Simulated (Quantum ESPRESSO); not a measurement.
# BN under biaxial strain, [001] free

How do the gap, the valleys and the masses of BN change in a film strained to its substrate, grown along [001]? The cell was relaxed beforehand at this level; its volume lies 1.5 % under that of the starting entry.

Program: Quantum ESPRESSO 7.5. Level of theory: DFT PBEsol, scalar-relativistic, plane waves, GBRV ultrasoft pseudopotentials. Results are calculated unless marked as measured.

## (1) Starting point

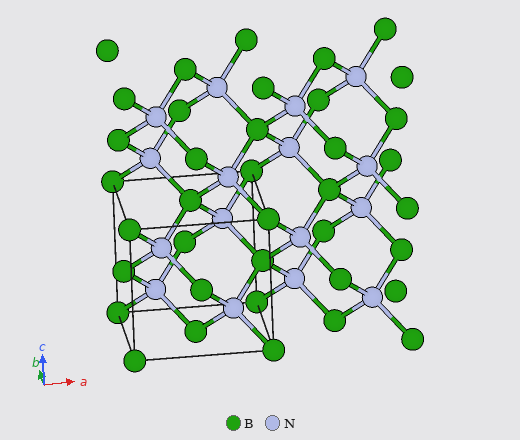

The starting structure, seen slightly off an axis (boron green, nitrogen light blue). 2×1×2 cells are drawn. This picture shows the conventional cell, with its axes. Bonds to atoms that aren't drawn are left out. Some periodic images of atoms are drawn too.

Structure file:

```cif
data_structure
_symmetry_space_group_name_H-M 'F-43m'
_symmetry_Int_Tables_number 216
_cell_length_a 3.6074
_cell_length_b 3.6074
_cell_length_c 3.6074
_cell_angle_alpha 90.000
_cell_angle_beta 90.000
_cell_angle_gamma 90.000
_cell_volume 46.94
loop_
_atom_site_label
_atom_site_type_symbol
_atom_site_symmetry_multiplicity
_atom_site_Wyckoff_symbol
_atom_site_fract_x
_atom_site_fract_y
_atom_site_fract_z
_atom_site_occupancy
B1 B 4 a 0.00000 0.00000 0.00000 1
N1 N 4 d 0.25000 0.25000 0.75000 1
```

## (2) Ground state

The ground state of the cell from which the strained cells are made.

Input file scf.in:

```
&CONTROL
  calculation = 'scf'
  prefix      = 'x'
  outdir      = './tmp'
  pseudo_dir  = './pseudo'
  tprnfor     = .true.
  tstress     = .true.
/
&SYSTEM
  ibrav       = 0
  nat         = 2
  ntyp        = 2
  ecutwfc     = 45.0
  ecutrho     = 270.0
  occupations = 'fixed'
  nbnd        = 6
/
&ELECTRONS
  conv_thr         = 1.0d-12
  mixing_beta      = 0.7
  electron_maxstep = 100
/
ATOMIC_SPECIES
 B      10.8100  B.upf
 N      14.0070  N.upf
CELL_PARAMETERS angstrom
     0.000000000    1.803680610    1.803680610
     1.803680610    0.000000000    1.803680610
     1.803680610    1.803680610    0.000000000
ATOMIC_POSITIONS crystal
 B      0.000000000   0.000000000   0.000000000
 N      0.250000000   0.250000000   0.250000000
K_POINTS automatic
 8 8 8 0 0 0
```

Command:

```
$ OMP_NUM_THREADS=1 mpirun -n 3 pw.x -nk 3 -in scf.in > scf.out
```

Log:

```text
Program PWSCF v.7.5

     This program is part of the open-source Quantum ESPRESSO suite
     for quantum simulation of materials; please cite
         "P. Giannozzi et al., J. Phys.:Condens. Matter 21 395502 (2009);
         "P. Giannozzi et al., J. Phys.:Condens. Matter 29 465901 (2017);
         "P. Giannozzi et al., J. Chem. Phys. 152 154105 (2020);
     in publications or presentations arising from this work. More details at

     Message from routine setup:
[...]
Total force =     0.000000     Total SCF correction =     0.000000

     Computing stress (Cartesian axis) and pressure

          total   stress  (Ry/bohr**3)                   (kbar)     P=        0.23
[...]
-0.00000000   0.00000159  -0.00000000           -0.00        0.23       -0.00
  -0.00000000  -0.00000000   0.00000159           -0.00       -0.00        0.23

     Writing all to output data dir ./tmp/x.save/ :
     XML data file, charge density, pseudopotentials, collected wavefunctions

   JOB DONE.
[key lines of the parts left out:]
!    total energy              =     -26.64809740 Ry
convergence has been achieved in  11 iterations
```

Elapsed: 3.5 s, on 3 MPI ranks of Intel Xeon at 2.80GHz (Skylake/Cascade Lake), shared host; peak memory 0.08 GiB.

A gap read on the k-mesh alone can miss the band edges.

This step gave:

* free energy: -362.5658 eV
* energy per atom: -181.2829 eV
* volume per atom: 5.868 Å³
* pressure: 0.02300 GPa
* gap on the ground-state mesh: 4.291 eV

At this level the gap is 4.29 eV on the k-mesh of the self-consistent run, which can miss the band edges.

## (3) Cell, strain +0 %

The unstrained member of the series.

Changes to scf.in since step 2:

```diff
@@ -14,7 +14,8 @@
   ecutrho     = 270.0
-  occupations = 'fixed'
-  nbnd        = 6
+  occupations = 'smearing'
+  smearing    = 'gaussian'
+  degauss     = 0.001
 /
 &ELECTRONS
-  conv_thr         = 1.0d-12
+  conv_thr         = 1.0d-10
   mixing_beta      = 0.7
@@ -26,4 +27,4 @@
 CELL_PARAMETERS angstrom
-     0.000000000    1.803680610    1.803680610
-     1.803680610    0.000000000    1.803680610
+     0.000000000    1.803680610    1.803733180
+     1.803680610    0.000000000    1.803733180
      1.803680610    1.803680610    0.000000000
```

Log:

```text
[banner, memory and clock lines left out]
Program PWSCF v.7.5

     Message from routine setup:
     using ibrav=0 with symmetry is DISCOURAGED, use correct ibrav instead

     G-vector sticks info

     bravais-lattice index     =            0
     lattice parameter (alat)  =       4.8204  a.u.
     unit-cell volume          =      79.1987 (a.u.)^3
     number of atoms/cell      =            2
     number of atomic types    =            2
[...]
Total force =     0.000000     Total SCF correction =     0.000000

     Computing stress (Cartesian axis) and pressure

          total   stress  (Ry/bohr**3)                   (kbar)     P=        0.12
   0.00000119  -0.00000000  -0.00000000            0.18       -0.00       -0.00
   0.00000000   0.00000119   0.00000000            0.00        0.18        0.00
  -0.00000000   0.00000000  -0.00000002           -0.00        0.00       -0.00

     XML data file, charge density, pseudopotentials, collected wavefunctions
[key lines of the parts left out:]
!    total energy              =     -26.64809740 Ry
the Fermi energy is    14.8951 ev
convergence has been achieved in   8 iterations
```

The job ended after 4.1 s (3 MPI ranks; peak memory 0.08 GiB).

The pressure is 0.01 GPa.

The run ends at a pressure of 0.01 GPa.

## (4) Band edges, strain +0 %

Central differences along 13 directions give the curvature at each extremum. Two step lengths are used, which the caption names.

Input file bands.in:

```
&CONTROL
  verbosity = 'high'
  calculation = 'bands'
  prefix      = 'x'
  outdir      = './tmp'
  pseudo_dir  = './pseudo'
/
&SYSTEM
  nbnd = 12
  ibrav       = 0
  nat         = 2
  ntyp        = 2
  ecutwfc     = 45.0
  ecutrho     = 270.0
  occupations = 'smearing'
  smearing    = 'gaussian'
  degauss     = 0.001
/
&ELECTRONS
  diago_full_acc = .true.
  diago_thr_init = 1.0d-9
  conv_thr         = 1.0d-10
  mixing_beta      = 0.7
  electron_maxstep = 100
/
ATOMIC_SPECIES
 B      10.8100  B.upf
 N      14.0070  N.upf
CELL_PARAMETERS angstrom
     0.000000000    1.803680610    1.803733180
     1.803680610    0.000000000    1.803733180
     1.803680610    1.803680610    0.000000000
ATOMIC_POSITIONS crystal
 B      0.000000000   0.000000000   0.000000000
 N      0.250000000   0.250000000   0.250000000
K_POINTS crystal
 212
   0.000000000 -0.500000000 -0.500000000 1
   0.000000000 -0.488517413 -0.488517413 1
   0.011482587 -0.500000000 -0.488517413 1
   0.011482922 -0.488517078 -0.500000000 1
   0.008119415 -0.491880585 -0.483761169 1
  -0.008119415 -0.491880585 -0.500000000 1
   0.008119652 -0.483760933 -0.491880585 1
  -0.008119652 -0.500000237 -0.491880585 1
      [... 204 more points cut here ...]
```

Command:

```
$ OMP_NUM_THREADS=1 mpirun -n 3 pw.x -nk 3 -in bands.in > bands.out
```

Log:

```text
[banner, memory and clock lines left out]
Program PWSCF v.7.5

     Atomic positions and unit cell read from directory:
     ./tmp/x.save/

     Message from routine setup:
     using ibrav=0 with symmetry is DISCOURAGED, use correct ibrav instead

     G-vector sticks info

     bravais-lattice index     =            0
     lattice parameter (alat)  =       4.8204  a.u.
     unit-cell volume          =      79.1987 (a.u.)^3
     number of atoms/cell      =            2
     number of atomic types    =            2
     number of electrons       =         8.00
[...]
31.9682  38.5261  44.8088  44.8096

          k =-0.7071 0.0162 0.0000 (   398 PWs)   bands (ev):

    -3.3997   2.2251   6.2472   6.2497  15.5422  20.3714  29.2161  29.2279
    31.9684  38.5111  44.7493  44.7871

          k =-0.7071 0.0000 0.0162 (   398 PWs)   bands (ev):

    -3.3997   2.2251   6.2473   6.2497  15.5422  20.3714  29.2157  29.2284
    31.9684  38.5111  44.7485  44.7879

     [... levels at further points cut ...]
          k = 0.0530 0.0155-0.0188 (   409 PWs)   bands (ev):

    -9.0331  10.9729  11.1045  11.1685  19.9792  20.1908  20.2006  21.8119
    35.6995  37.1749  38.4239  39.4623

     XML data file, pseudopotentials, collected wavefunctions
```

It took 7.6 s on 3 MPI ranks; peak memory 0.08 GiB; 21 s of CPU time.

Principal masses from central differences at 0.008 and 0.03 1/Å; none where several bands meet, where no mass tensor could be fitted or where the gap at the point is too small for a parabola; 0.04 and 0.08 1/Å away from Γ, extrapolated to zero step, since the plane-wave count jumps with k; further search points (duplicates, points on the flank of a listed extremum, points without a mass tensor) are left out. Band extrema:

```
      band          point  k1    k2    k3  valleys in the zone  degeneracy  E - E_VBM (eV)  direct gap there (eV)  m1 (m_e)  m2 (m_e)  m3 (m_e)  DOS mass of one valley (m_e)  conductivity mass (m_e)  non-parabolicity (1/eV)
conduction  (0,-0.5,-0.5)   0  -0.5  -0.5                    3           1           4.291                  9.264     0.295     0.295     0.894                         0.427                    0.379                        -
   valence              Γ   0     0     0                    1           3               0                  8.799         -         -         -                             -                        -                        -
```

The gap is 4.291 eV.

## (5) Cell, strain -0.5 %

The strain in the plane is imposed. The free axis is adjusted in a few runs until its stress vanishes, with the ions relaxed where symmetry leaves them free; the last run is shown.

Changes to scf.in since step 3:

```diff
@@ -27,5 +27,5 @@
 CELL_PARAMETERS angstrom
-     0.000000000    1.803680610    1.803733180
-     1.803680610    0.000000000    1.803733180
-     1.803680610    1.803680610    0.000000000
+     0.000000000    1.794662207    1.807834541
+     1.794662207    0.000000000    1.807834541
+     1.794662207    1.794662207    0.000000000
 ATOMIC_POSITIONS crystal
```

Command:

```
$ OMP_NUM_THREADS=1 mpirun -n 3 pw.x -nk 3 -in scf.in > scf.out
```

Log:

```text
[banner, memory and clock lines left out]
Program PWSCF v.7.5

     Message from routine setup:
     using ibrav=0 with symmetry is DISCOURAGED, use correct ibrav instead

     G-vector sticks info

     bravais-lattice index     =            0
     lattice parameter (alat)  =       4.8138  a.u.
     unit-cell volume          =      78.5870 (a.u.)^3
     number of atoms/cell      =            2
     number of atomic types    =            2
[...]
Total force =     0.000000     Total SCF correction =     0.000000

     Computing stress (Cartesian axis) and pressure

          total   stress  (Ry/bohr**3)                   (kbar)     P=       30.43
   0.00030978  -0.00000000  -0.00000000           45.57       -0.00       -0.00
  -0.00000000   0.00030978   0.00000000           -0.00       45.57        0.00
   0.00000000   0.00000000   0.00000103            0.00        0.00        0.15

     XML data file, charge density, pseudopotentials, collected wavefunctions
[key lines of the parts left out:]
!    total energy              =     -26.64797015 Ry
the Fermi energy is    15.1006 ev
convergence has been achieved in   8 iterations
```

Wall time 3.9 s (3 MPI ranks); peak memory 0.19 GiB.

With a free strain of +0.23 %, built into this cell, the stress on the free axis is gone.

## (6) Band edges, strain -0.5 %

Input file bands.in:

```
&CONTROL
  verbosity = 'high'
  calculation = 'bands'
  prefix      = 'x'
  outdir      = './tmp'
  pseudo_dir  = './pseudo'
/
&SYSTEM
  nbnd = 12
  ibrav       = 0
  nat         = 2
  ntyp        = 2
  ecutwfc     = 45.0
  ecutrho     = 270.0
  occupations = 'smearing'
  smearing    = 'gaussian'
  degauss     = 0.001
/
&ELECTRONS
  diago_full_acc = .true.
  diago_thr_init = 1.0d-9
  conv_thr         = 1.0d-10
  mixing_beta      = 0.7
  electron_maxstep = 100
/
ATOMIC_SPECIES
 B      10.8100  B.upf
 N      14.0070  N.upf
CELL_PARAMETERS angstrom
     0.000000000    1.794662207    1.807834541
     1.794662207    0.000000000    1.807834541
     1.794662207    1.794662207    0.000000000
ATOMIC_POSITIONS crystal
 B      0.000000000   0.000000000   0.000000000
 N      0.250000000   0.250000000   0.250000000
K_POINTS crystal
 318
   0.000000000  0.500000000  0.500000000 1
   0.000000000  0.511425174  0.511425174 1
   0.011425174  0.500000000  0.511425174 1
   0.011509032  0.511509032  0.500000000 1
   0.008078818  0.508078818  0.516157637 1
  -0.008078818  0.508078818  0.500000000 1
   0.008138115  0.516216933  0.508078818 1
  -0.008138115  0.499940704  0.508078818 1
      [... 310 more points cut here ...]
```

Command:

```
$ OMP_NUM_THREADS=1 mpirun -n 3 pw.x -nk 3 -in bands.in > bands.out
```

Log:

```text
[banner, memory and clock lines left out]
Program PWSCF v.7.5

     Atomic positions and unit cell read from directory:
     ./tmp/x.save/

     Message from routine setup:
     using ibrav=0 with symmetry is DISCOURAGED, use correct ibrav instead

     G-vector sticks info

     bravais-lattice index     =            0
     lattice parameter (alat)  =       4.8138  a.u.
     unit-cell volume          =      78.5870 (a.u.)^3
     number of atoms/cell      =            2
     number of atomic types    =            2
     number of electrons       =         8.00
[...]
32.2773  38.8288  44.9377  45.1405

          k = 0.7097 0.0162 0.0000 (   392 PWs)   bands (ev):

    -3.2866   2.3354   6.3000   6.3046  15.6336  20.4829  29.4185  29.5237
    32.2773  38.8133  44.9154  45.0784

          k = 0.7097 0.0000 0.0162 (   392 PWs)   bands (ev):

    -3.2865   2.3354   6.3023   6.3026  15.6335  20.4828  29.4050  29.5349
    32.2772  38.8138  44.8788  45.1196

     [... levels at further points cut ...]
          k = 0.0648 0.0273-0.0187 (   404 PWs)   bands (ev):

    -8.9654  10.9529  11.1400  11.2911  20.1160  20.3981  20.4968  22.1566
    35.8333  37.1720  38.3485  39.6093

     XML data file, pseudopotentials, collected wavefunctions
```

The job ended after 10 s (3 MPI ranks; peak memory 0.19 GiB).

Principal masses from central differences at 0.008 and 0.03 1/Å; none where several bands meet, where no mass tensor could be fitted or where the gap at the point is too small for a parabola; 0.04 and 0.08 1/Å away from Γ, extrapolated to zero step, since the plane-wave count jumps with k; further search points (duplicates, points on the flank of a listed extremum, points without a mass tensor) are left out. Band extrema:

```
      band        point   k1   k2   k3  valleys in the zone  degeneracy  E - E_VBM (eV)  direct gap there (eV)  m1 (m_e)  m2 (m_e)  m3 (m_e)  DOS mass of one valley (m_e)  conductivity mass (m_e)  non-parabolicity (1/eV)
conduction  (0,0.5,0.5)    0  0.5  0.5                    2           1           4.232                    9.3     0.293     0.295     0.879                         0.424                    0.378                        -
conduction  (0.5,0.5,0)  0.5  0.5    0                    1           1           4.361                  9.329     0.293     0.293     0.891                         0.424                    0.377                        -
   valence            Γ    0    0    0                    1           2               0                  8.795         -         -         -                             -                        -                        -
```

The gap is 4.232 eV, -59 meV against the first member of the series.

## (7) Cell, strain +0.5 %

Changes to scf.in since step 5:

```diff
@@ -27,5 +27,5 @@
 CELL_PARAMETERS angstrom
-     0.000000000    1.794662207    1.807834541
-     1.794662207    0.000000000    1.807834541
-     1.794662207    1.794662207    0.000000000
+     0.000000000    1.812699013    1.799576963
+     1.812699013    0.000000000    1.799576963
+     1.812699013    1.812699013    0.000000000
 ATOMIC_POSITIONS crystal
```

Command:

```
$ OMP_NUM_THREADS=1 mpirun -n 3 pw.x -nk 3 -in scf.in > scf.out
```

Log:

```text
[banner, memory and clock lines left out]
Program PWSCF v.7.5

     Message from routine setup:
     using ibrav=0 with symmetry is DISCOURAGED, use correct ibrav instead

     G-vector sticks info

     bravais-lattice index     =            0
     lattice parameter (alat)  =       4.8269  a.u.
     unit-cell volume          =      79.8084 (a.u.)^3
     number of atoms/cell      =            2
     number of atomic types    =            2
[...]
Total force =     0.000000     Total SCF correction =     0.000000

     Computing stress (Cartesian axis) and pressure

          total   stress  (Ry/bohr**3)                   (kbar)     P=      -29.04
  -0.00029612   0.00000000  -0.00000000          -43.56        0.00       -0.00
  -0.00000000  -0.00029612  -0.00000000           -0.00      -43.56       -0.00
  -0.00000000  -0.00000000   0.00000003           -0.00       -0.00        0.00

     XML data file, charge density, pseudopotentials, collected wavefunctions
[key lines of the parts left out:]
!    total energy              =     -26.64798461 Ry
the Fermi energy is    14.7615 ev
convergence has been achieved in   8 iterations
```

Elapsed: 3.6 s, on 3 MPI ranks; peak memory 0.19 GiB.

With a free strain of -0.23 %, built into this cell, the stress on the free axis is gone.

## (8) Band edges, strain +0.5 %

Input file bands.in:

```
&CONTROL
  verbosity = 'high'
  calculation = 'bands'
  prefix      = 'x'
  outdir      = './tmp'
  pseudo_dir  = './pseudo'
/
&SYSTEM
  nbnd = 12
  ibrav       = 0
  nat         = 2
  ntyp        = 2
  ecutwfc     = 45.0
  ecutrho     = 270.0
  occupations = 'smearing'
  smearing    = 'gaussian'
  degauss     = 0.001
/
&ELECTRONS
  diago_full_acc = .true.
  diago_thr_init = 1.0d-9
  conv_thr         = 1.0d-10
  mixing_beta      = 0.7
  electron_maxstep = 100
/
ATOMIC_SPECIES
 B      10.8100  B.upf
 N      14.0070  N.upf
CELL_PARAMETERS angstrom
     0.000000000    1.812699013    1.799576963
     1.812699013    0.000000000    1.799576963
     1.812699013    1.812699013    0.000000000
ATOMIC_POSITIONS crystal
 B      0.000000000   0.000000000   0.000000000
 N      0.250000000   0.250000000   0.250000000
K_POINTS crystal
 265
   0.000000000  0.500000000  0.500000000 1
   0.000000000  0.511540000  0.511540000 1
   0.011540000  0.500000000  0.511540000 1
   0.011456463  0.511456463  0.500000000 1
   0.008160012  0.508160012  0.516320025 1
  -0.008160012  0.508160012  0.500000000 1
   0.008100943  0.516260955  0.508160012 1
  -0.008100943  0.500059070  0.508160012 1
      [... 257 more points cut here ...]
```

Command:

```
$ OMP_NUM_THREADS=1 mpirun -n 3 pw.x -nk 3 -in bands.in > bands.out
```

Log:

```text
[banner, memory and clock lines left out]
Program PWSCF v.7.5

     Atomic positions and unit cell read from directory:
     ./tmp/x.save/

     Message from routine setup:
     using ibrav=0 with symmetry is DISCOURAGED, use correct ibrav instead

     G-vector sticks info

     bravais-lattice index     =            0
     lattice parameter (alat)  =       4.8269  a.u.
     unit-cell volume          =      79.8084 (a.u.)^3
     number of atoms/cell      =            2
     number of atomic types    =            2
     number of electrons       =         8.00
[...]
31.6624  38.2195  44.4888  44.6852

          k = 0.7046 0.0163-0.0000 (   404 PWs)   bands (ev):

    -3.5103   2.1168   6.1966   6.1969  15.4534  20.2633  28.9102  29.0356
    31.6626  38.2050  44.4302  44.6639

          k = 0.7046 0.0000 0.0163 (   408 PWs)   bands (ev):

    -3.5103   2.1168   6.1943   6.1989  15.4535  20.2633  28.9234  29.0245
    31.6627  38.2046  44.4662  44.6236

     [... levels at further points cut ...]
          k = 0.0157-0.0188-0.0183 (   411 PWs)   bands (ev):

    -9.1092  11.0083  11.0650  11.1247  19.8598  19.9104  19.9200  21.4336
    35.5671  37.9594  38.2466  39.1556

     XML data file, pseudopotentials, collected wavefunctions
```

It took 9.1 s on 3 MPI ranks; peak memory 0.19 GiB; 26 s of CPU time.

Principal masses from central differences at 0.008 and 0.03 1/Å; none where several bands meet, where no mass tensor could be fitted or where the gap at the point is too small for a parabola; 0.04 and 0.08 1/Å away from Γ, extrapolated to zero step, since the plane-wave count jumps with k; further search points (duplicates, points on the flank of a listed extremum, points without a mass tensor) are left out. Band extrema:

```
      band        point   k1   k2   k3  valleys in the zone  degeneracy  E - E_VBM (eV)  direct gap there (eV)  m1 (m_e)  m2 (m_e)  m3 (m_e)  DOS mass of one valley (m_e)  conductivity mass (m_e)  non-parabolicity (1/eV)
conduction  (0,0.5,0.5)    0  0.5  0.5                    2           1           4.278                  9.226     0.293     0.295     0.898                         0.427                    0.379                        -
conduction  (0.5,0.5,0)  0.5  0.5    0                    1           1           4.153                    9.2     0.295     0.295     0.881                         0.425                    0.379                        -
   valence            Γ    0    0    0                    1           1               0                  8.683     0.513     0.518     0.518                         0.516                    0.516                        -
```

The gap is 4.153 eV, -138 meV against the first member of the series.

[end of part 1 of 3]

[Launcher and loader lines and one remark on files are left out of these logs.]

[Logs are printed without paths, hosts, clocks, repeated set-up lines and the standing remarks that a program may print on its own settings, such as how far it seeks lower states.]

[Hosts, paths, dates, database ids (printed as entryN), source tags and the programs' standing remarks are cut or masked in the printed files.]
